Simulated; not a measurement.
# Zone-centre vibrations of RbH

RbH (space group Fm3̄m, No. 225), a = 5.786 Å. The modes were computed with LDA by linear response (a plane-wave cutoff of 420 eV and 8 × 8 × 8 k-points), at the computed lattice constants. Each line is drawn with a width of 12 cm⁻¹, chosen for the plot; the lines are those of transverse modes, and the longitudinal ones of polar modes lie higher.

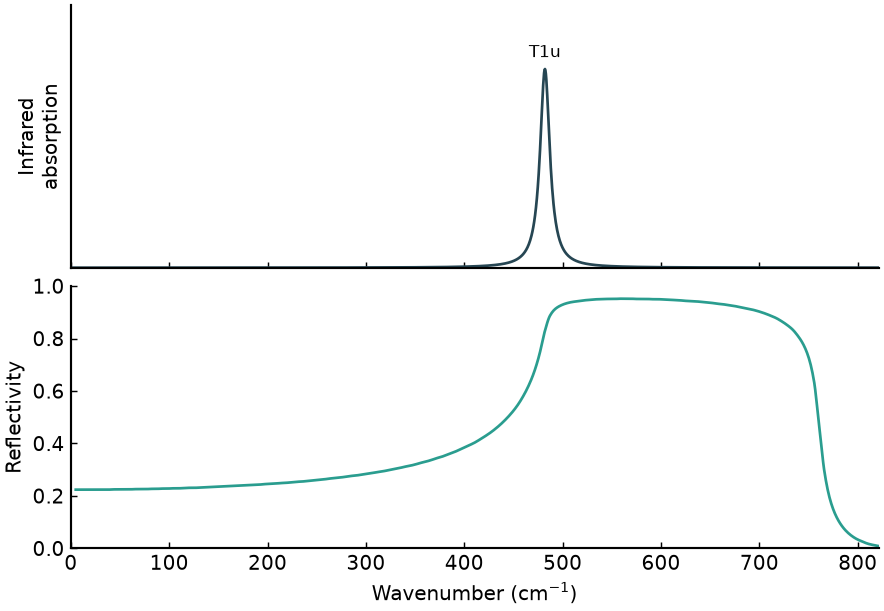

With two atoms in the primitive cell there are 3 optical modes. The two transverse ones lie at 482.0 cm⁻¹; the longitudinal one is lifted by its electric field. The vibrations raise the dielectric constant from 3.14 (electrons alone) to 7.81. By the Lyddane–Sachs–Teller relation the longitudinal partner of the single infrared mode then lies at 760 cm⁻¹. More than 80 % of the light is reflected from about 480 to 740 cm⁻¹: the reststrahlen band. The reflectivity treats each mode as an oscillator whose damping is assumed to be 2 % of its frequency.

The run (DFPT phonons, LDA, RbH, 2 atoms, k-mesh 8×8×8, cutoff 420 eV) took 9.7 s on 2 threads of Arm Neoverse V2, shared host.
